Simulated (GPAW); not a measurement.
# Cu₃Pd: near-edge structure at the Pd L₃ edge

Cu₃Pd, cubic, space group Pm3̄m (No. 221), a = 3.690 Å. Nearest to the absorbing atom are 12 Cu at 2.61 Å. The Pd L₃ edge was computed with LDA in GPAW, from dipole transitions into the empty bands. One of the 16 atoms of the repeated cell carries a core hole, and the excited electron sits in the lowest empty state. Each line is drawn as a Gaussian of 2.25 eV full width that widens to 3.5 eV at 25 eV.

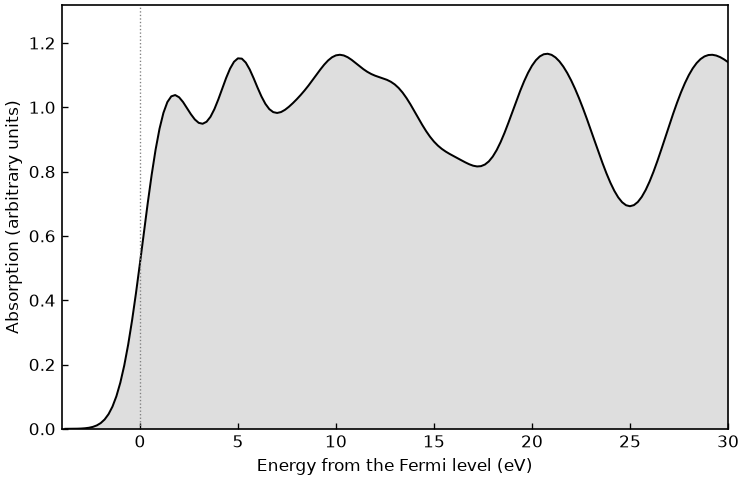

From a 2p level the dipole rule allows empty d and s states of the Pd atom; the d states dominate as a rule. The highest maxima, equal to within 3 %, lie 5.1, 10.2, 20.8 and 29.1 eV above the Fermi level; a further maximum stands at 1.8 eV (89 % of its height). Half of the greatest height is reached at 0.1 eV. The L₂ edge, which follows at higher energy, isn't included. With holes 6.4 Å apart the shape may not be converged with the size of the cell.

Wall times of the underlying runs (GPAW, LDA, Cu3Pd, cutoff 430 eV), all on 4 MPI ranks of Intel Xeon Platinum 8375C at 2.90GHz (Ice Lake), shared host:

| run | atoms | k-mesh | spectrum's k-mesh | empty bands | core hole | wall time |
| --- | --- | --- | --- | --- | --- | --- |
| SCF | 4 | 7×7×7 | – | – | – | 8.8 s |
| core-level spectrum | 16 | 5×5×5 | 5×5×5 | 142 | XCH | 93 s |
